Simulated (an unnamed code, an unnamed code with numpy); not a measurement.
## C (Diamond): Seebeck coefficient, 900 K against p-type doping, fitted and tested on a withheld row

System: C (Diamond), 2 C in the cell, space group Fd-3m. Cell as run: a = 2.522, b = 2.522, c = 2.522 Å, angles 60.0, 60.0, 60.0°, 2 atoms. From the study “Band extrema and thermoelectric coefficients of C (Diamond)”.

Method: DFT PBE, scalar-relativistic, plane waves, PAW (unnamed code). Settings shared by all rows: cutoff 420 eV, Gaussian occupations. At 300 K and 1e18 cm⁻³ the holes give a Lorenz number of 2.27e-8 V²/K², against 1.86e-8 for one parabolic band: non-parabolic or further bands raise it, and so does an edge that the interpolation resolves poorly, so the value is rough. Semilocal functionals usually give gaps that are too small, and light masses that are too light along with them. The cell is held at the given size, where this functional leaves a pressure of 1.8 GPa; gaps, masses and elastic constants belong to that cell. Without spin–orbit coupling the valence top is threefold; the coupling would split off one band and change the heavy-hole masses.

Boltzmann transport in rigid bands with a constant relaxation time, without phonon drag. Mean of the diagonal.

Computed values, one withheld:

```
p-type doping (cm⁻³)  Seebeck coefficient, 900 K (μV/K)
            1.000e17                              878.4
            1.000e18                              680.1
            3.000e18                                  ?
            1.000e19                              482.0
            3.000e19                              388.1
            1.000e20                              286.9
            3.000e20                              198.0
            1.000e21                              110.8
```

Q: What Seebeck coefficient, 900 K should the row at p-type doping = 3.000e18 cm⁻³ hold? Fit a suitable law to the other rows.

**Law.** For a non-degenerate semiconductor the Seebeck coefficient moves by (k/e) ln 10 = 198 μV/K for each decade of carriers, a straight line in log10 n. Only rows with |S| over 200 μV/K (a picked bound, near the onset of degeneracy) and past any maximum of |S| are used. In symbols, S = c0 + c1 log10 n, with Seebeck coefficient, 900 K in μV/K.

**Fit.** Least squares on 5 rows: the means are 18.6954 for log10 n and 543.1 for the value; the sums about the means are Sxx = 5.76362 and Sxy = -1137.74. So c1 = Sxy/Sxx = -197.399 and c0 = 543.1 − c1 × 18.6954 = 4233.56.

```
p-type doping (cm⁻³)  log10 n  computed     fit  computed − fit
            1.000e17       17     878.4  877.78            0.62
            1.000e18       18     680.1  680.38           -0.28
            1.000e19       19     482.0  482.98           -0.98
            3.000e19   19.477     388.1  388.82           -0.72
            1.000e20       20     286.9  285.58            1.32
```

The slope is -197 μV/K a decade, 99 % of the non-degenerate 198.

**Prediction.** At p-type doping = 3.000e18 cm⁻³, log10 n = 18.477, so the law predicts 586.22 μV/K. The computed value is 585.5 μV/K, 0.72 below the prediction (0.1 % of it). The row lies between fitted rows, so this is an interpolation. The miss is about equal to the rms residual of the fit, 0.86.

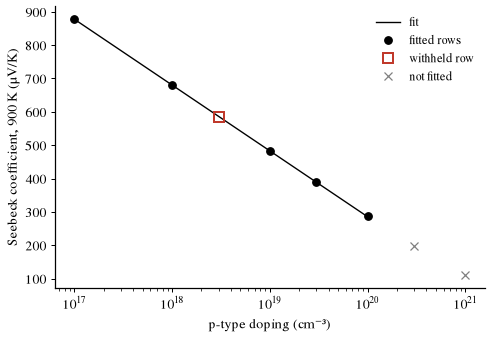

The rows, the fitted law and the withheld row.

Wall times in the study that this comes from, which may hold more runs than are used here (unnamed code, PBE, C, 2 atoms, cutoff 420 eV), all on 8 threads of Arm Neoverse V2, shared host:

| run | k-mesh | dense mesh | runs | wall time |
| --- | --- | --- | --- | --- |
| SCF | 8×8×8 | – | 1 | 0.15 s |
| SCF | 12×12×12 | – | 1 | 0.22 s |
| SCF, dense-mesh levels and bands, from a saved state | 12×12×12 | 24×24×24 | 1 | 0.54 s |
| SCF and states at listed k-points, from a saved state | 12×12×12 | – | 3 | 0.26 to 0.3 s each |

Each time is that of one step. Some steps read the files of earlier runs, which need not all be listed here.

[Launcher and loader lines and one remark on files are left out of these logs.]

[Logs are printed without paths, hosts, clocks, repeated set-up lines and the standing remarks that a program may print on its own settings, such as how far it seeks lower states.]

[Hosts, paths, dates, database ids (printed as entryN), source tags and the programs' standing remarks are cut or masked in the printed files.]
